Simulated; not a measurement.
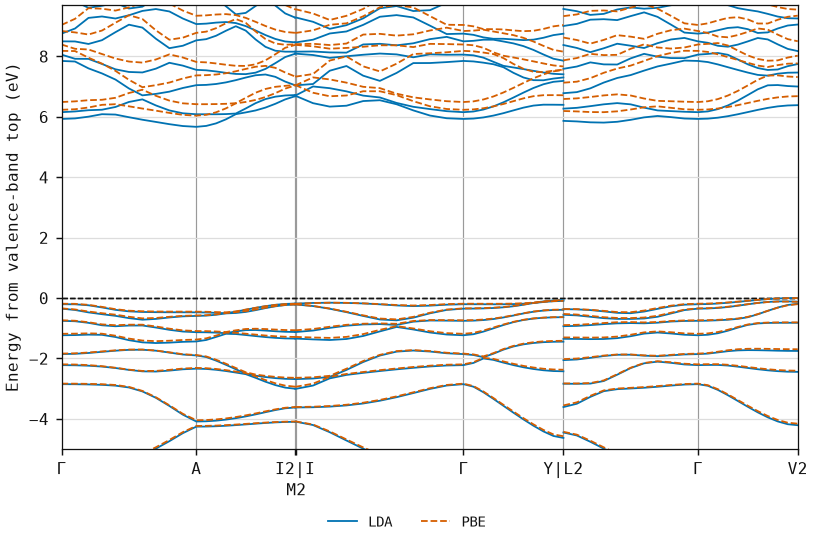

Band structures of BeH2, space group C2 (No. 5), 12 atoms in the cell, by two methods on the same cell. Each is counted from its own valence-band top.

Question: What changes from one method to the other?

Answer: LDA gives a gap of 5.67 eV along the path and PBE gives a gap of 6.04 eV along the path. Over the top 3 filled bands the two differ by 0.02 eV on average.

Settings. LDA: DFT LDA, scalar-relativistic, plane waves, PAW, no spin polarisation, 6×6×6 k mesh, 420 eV cutoff, Gaussian smearing of 0.02 eV. PBE: DFT PBE, scalar-relativistic, plane waves, PAW, no spin polarisation, 6×6×6 k mesh, 420 eV cutoff, Gaussian smearing of 0.02 eV.

The structure is an invented one, so it need not be a known or stable phase.

Wall times with 12 atoms in the input: LDA single point, 2.2 min; PBE single point, 2.4 min. They ran on one thread of Arm Neoverse V1. The times give a sense of scale, and aren't a controlled comparison. The hosts were shared, and the program was a development build.
